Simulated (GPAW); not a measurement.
# A GW chain in GPAW: RbCl (Fm-3m), part 2 of 2

Aim: the G0W0 gap of RbCl (Fm-3m) on PBE, step by step.

GPAW 26.7.0; PBE and many-body steps on it, plane waves. Known limits of the many-body steps: not at the basis limit; no spin-orbit coupling.

So far. Step 3 (Bands along the symmetry lines): The gap is 5.005 eV, as in the run before at this level. Step 4 (Empty states on the mesh, 4×4×4 mesh, 1068 bands): On this mesh the gap is 5.005 eV.

### Step 5. Screening and self-energy, 4×4×4 mesh, 491 bands, screening to 210 eV

G0W0 replaces the xc potential by the self-energy, built once from these orbitals. Only a window of levels is corrected, while the sums run over the empty bands that the input names.

This step: G0W0 on PBE, plane waves, PAW.

File run.py:

```python
import json
import numpy as np
from gpaw.mpi import world
from gpaw.response.g0w0 import G0W0

gw = G0W0('full.gpw',
    filename='gw',
    kpts=[0],
    bands=(6, 10),
    ecut=210,
    nbands=491,
    integrate_gamma='WS',
    ppa=True)
gw.calculate()
res = {mode: {k: v for k, v in r.items() if k != 'sigma_eskwn'}
       for mode, r in gw.all_results.items()}

if world.rank == 0:
    with open('result.json', 'w') as f:
        json.dump(res, f, default=lambda x: x.tolist())
```

Launch:

```console
$ mpirun -n 8 gpaw python run.py
```

Numbers of over 12 decimals in the logs are rounded to 6 here.

Output:

```text
Using integrator: PointIntegrator
FrequencyGridDescriptor(from 0.000+0.000j to 0.000+27.211j eV, 2 points)
Nonperiodic BCs:  [False False False]
Using integrator: PointIntegrator
FrequencyGridDescriptor(from 0.000+0.000j to 0.000+27.211j eV, 2 points)
Nonperiodic BCs:  [False False False]
  ___  _ _ _
 |   || | | |
 | | || | | |
 |__ ||_____|
 |___|

BZ k-points: Symmetries present (total): 48

  [... matrices ...]
64 k-points: 4 x 4 x 4 Monkhorst-Pack grid + [1/8,1/8,1/8]
8 k-points in the irreducible part of the Brillouin zone
       k-points in crystal coordinates                weights
   0:     0.00000000    0.00000000    0.00000000          1/64
   1:     0.25000000    0.25000000    0.00000000          6/64
   2:     0.25000000    0.25000000    0.25000000          8/64
   3:     0.50000000    0.25000000   -0.25000000          6/64
   4:     0.50000000    0.25000000    0.25000000         12/64
   5:     0.50000000    0.50000000    0.00000000          3/64
   6:     0.50000000    0.50000000    0.25000000         24/64
   7:     0.50000000    0.50000000    0.50000000          4/64

Distributing spins, k-points and bands (1 x 1 x 4) over 8 processes
Number of blocks: 1

Quasi particle states:
k-points (IBZ indices): [0]
Band range: (6, 10)
  [... matrices ...]
Computational parameters:
Plane wave cut-off: 210 eV
Number of bands: 491
Coulomb cutoff: None
Broadening: 0.1 eV

fxc modes: GW
Kernel: RPA
Using Godby-Needs plasmon-pole approximation:
  Fitting energy: i*E0, E0 = 1.000 Hartree
Summing all q:

Calculating screened Coulomb potential
No Coulomb truncation
FrequencyGridDescriptor(from 0.000+0.000j to 0.000+27.211j eV, 2 points)
Removing empty qpoint cache files...

Calculating chi0 body with:
    Ground state adapter containing:
    Number of spins: 1
    Number of kpoints: 64
    Number of irreducible kpoints: 8
    Number of completely occupied states: 8
    Number of partially occupied states: 8
    Occupied states memory: 1.6875 M / cpu

    Linear response parametrization:
    q_c: [0.0, 0.0, 0.0]
    Number of frequency points: 2
    Planewave cutoff: 210.0
    Number of bands: 491
    Number of planewaves: 531
    Broadening (eta): 1e-06
    comm.size: 8
    kncomm.size: 8
    blockcomm.size: 1

    Memory estimate of potentially large arrays:
        chi0_wGG: 8.604767 M / cpu
Integrating chi0 body.

Symmetries of q_c:
    Direct symmetries (Uq -> q): 48
    Indirect symmetries (TUq -> q): 0
In total 48 allowed symmetries.

  [... matrices ...]
8 groups of equivalent kpoints. 87.5% reduction.

Integral kind: response function
Integrating chi0 head and wings.

Symmetries of q_c:
    Direct symmetries (Uq -> q): 48
    Indirect symmetries (TUq -> q): 0
In total 48 allowed symmetries.

  [... matrices ...]
8 groups of equivalent kpoints. 87.5% reduction.

Integral kind: response function wings

Calculating chi0 body with:
    Ground state adapter containing:
    Number of spins: 1
    Number of kpoints: 64
    Number of irreducible kpoints: 8
    Number of completely occupied states: 8
    Number of partially occupied states: 8
    Occupied states memory: 1.6875 M / cpu

    Linear response parametrization:
[... the further q-points ...]

Results:
f:      Occupation numbers
eps:     KS-eigenvalues [eV]
vxc:     KS vxc [eV]
exx:     Exact exchange [eV]
sigma:   Self-energies [eV]
dsigma:  Self-energy derivatives
Z:       Renormalization factors
qp:      QP-energies [eV]

k-point 0 (0): (0.000, 0.000, 0.000)                GW
band       f     eps     vxc     exx   sigma  dsigma       Z      qp
                                                                   GW
   6   1.000  -0.219 -16.227 -20.648   1.697  -0.268   0.788  -2.368
   7   1.000  -0.219 -16.227 -20.648   1.697  -0.268   0.788  -2.368
   8   0.000   4.786  -7.697  -4.119  -2.912  -0.135   0.881   5.372
   9   0.000   7.767  -8.240  -3.917  -2.988  -0.133   0.882   8.945
```

It took 4.3 min on 8 MPI ranks of Intel Xeon 6975P-C (Granite Rapids), shared host; peak memory 3.1 GiB.

This step gave:

| Item | Value |
| --- | --- |
| G0W0 gap on the points computed | 7.740 eV |
| least direct G0W0 gap on the computed points | 7.740 eV |
| Z at the valence top | 0.7884 |
| Z at the conduction bottom | 0.8809 |
| starting gap on the mesh | 5.005 eV |
| k of the valence top | 0, 0, 0 |
| k of the conduction bottom | 0, 0, 0 |

The gap on the mesh goes from 5.01 eV to 7.74 eV, a correction of +2.73 eV.

Limits: finite bands, cutoff and mesh; no spin-orbit coupling. v1 is the top filled band, c1 the lowest empty one. Levels before and after the correction, in eV, zero at the valence-band top of each column:

|  | conduction bottom | valence top |
| --- | --- | --- |
| Kohn-Sham | 5.01 | 0.00 |
| G0W0 | 7.74 | 0.00 |

|  | level | energy (eV) |
| --- | --- | --- |
| Kohn-Sham | Γ v2-v1 | 0.000 |
| Kohn-Sham | Γ c1 | 5.005 |
| Kohn-Sham | Γ c2 | 7.987 |
| G0W0 | Γ v2-v1 | 0.000 |
| G0W0 | Γ c1 | 7.740 |
| G0W0 | Γ c2 | 11.313 |

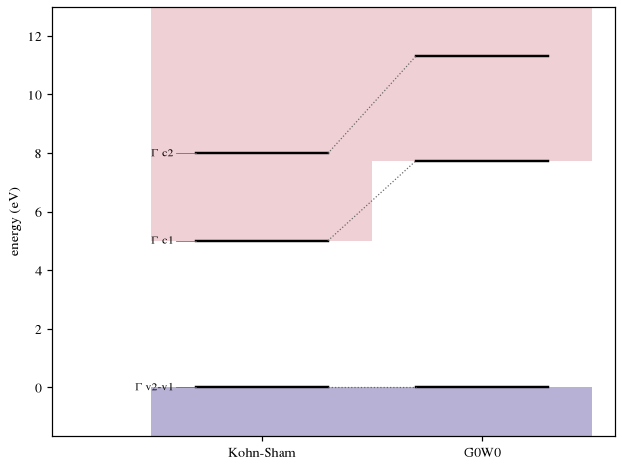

Levels before and after the correction. Shaded: valence and conduction bands.

### Step 6. Where the time went

Times are wall times on 8 MPI ranks of Intel Xeon 6975P-C (Granite Rapids), shared host, good to a factor of about two.

| step | time | share | memory (GiB) |
| --- | --- | --- | --- |
| ground state | 5.4 s | 2 % | 1.3 |
| bands along the symmetry lines | 5.8 s | 2 % | 1.4 |
| empty states on the mesh | 8.7 s | 3 % | 2.7 |
| screening and self-energy | 4.3 min | 93 % | 3.1 |

### Step 7. Summary of results

| Property | Result |
| --- | --- |
| PBE gap | 5.01 eV, direct |
| G0W0 gap on the mesh | 7.74 eV |
| GW settings | 4×4×4 mesh, 491 bands, screening to 210 eV, Godby-Needs plasmon pole |
| known limits | not at the basis limit; no spin-orbit coupling |

In words: G0W0 moves the gap on the mesh from 5.01 eV to 7.74 eV (+2.73 eV), with Z of 0.79 and 0.88 at the edges. Only 1 of the mesh's irreducible points was corrected, so a valley elsewhere could overtake. The dearest step here is «screening and self-energy». Bands and cutoff are finite, so the gap is not at the basis limit. The miss can reach some tenths of an eV and take either sign; the mesh is an error of its own. These stock PAW sets were not made for GW. In the G0W0 run levels were corrected at 1 k point alone, so a gap called «on the mesh» is the least over those, and an edge elsewhere would be missed. The many-body steps are scalar-relativistic: spin-orbit coupling is not in them.

[Paths, hosts, dates, memory and timing lines, banners, echoed tables and standing remarks are left out of the program output.]

[Logs are printed without paths, hosts, clocks, repeated set-up lines and the standing remarks that a program may print on its own settings, such as how far it seeks lower states.]

[Runs of the session that timed out or met a known fault of the program may be left out.]

[Hosts, paths, dates, database ids (printed as entryN), source tags and the programs' standing remarks are cut or masked in the printed files.]
